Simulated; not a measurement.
# Vibrational spectrum of crystalline CsH

CsH in the cubic space group Fm3̄m; a = 6.252 Å. Frequencies computed with PBEsol by linear response on a 4 × 4 × 4 mesh of wavevectors (a plane-wave cutoff of 420 eV and 8 × 8 × 8 k-points), at the computed lattice constants.

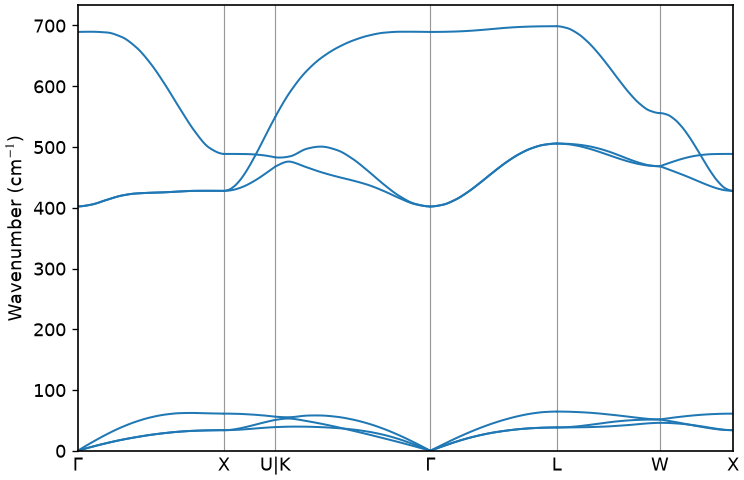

Between 64.5 and 402 cm⁻¹ there are no modes; this gap parts the acoustic from the optical branches on these lines. The slopes of the acoustic branches next to Γ give speeds of sound towards X of 1.3 km/s for the two transverse waves and 2.7 km/s for the longitudinal one. Along Γ–X, for example, the two lowest branches coincide: they are the transverse acoustic pair, which reaches 33.9 cm⁻¹ at X. Close to Γ the long-range electric field of the longitudinal optical vibrations matters: towards X the highest mode starts at 689 cm⁻¹, while without that field no zone-centre mode would lie above 402 cm⁻¹.

```
point               frequencies (cm⁻¹)
    Γ          0.0 (3×), 402 (2×), 689
    X   33.9 (2×), 61.1, 428 (2×), 489
 U, K  38.9, 50.8, 56.1, 468, 483, 550
    L   38.4 (2×), 64.5, 506 (2×), 699
    W   46.0, 51.5 (2×), 468 (2×), 556
```

Measured cost: 46 s on 4 threads of Intel Xeon Platinum 8488C (Sapphire Rapids), shared host (DFPT phonons, PBEsol, CsH, 2 atoms, k-mesh 8×8×8, cutoff 420 eV, q-mesh 4×4×4).
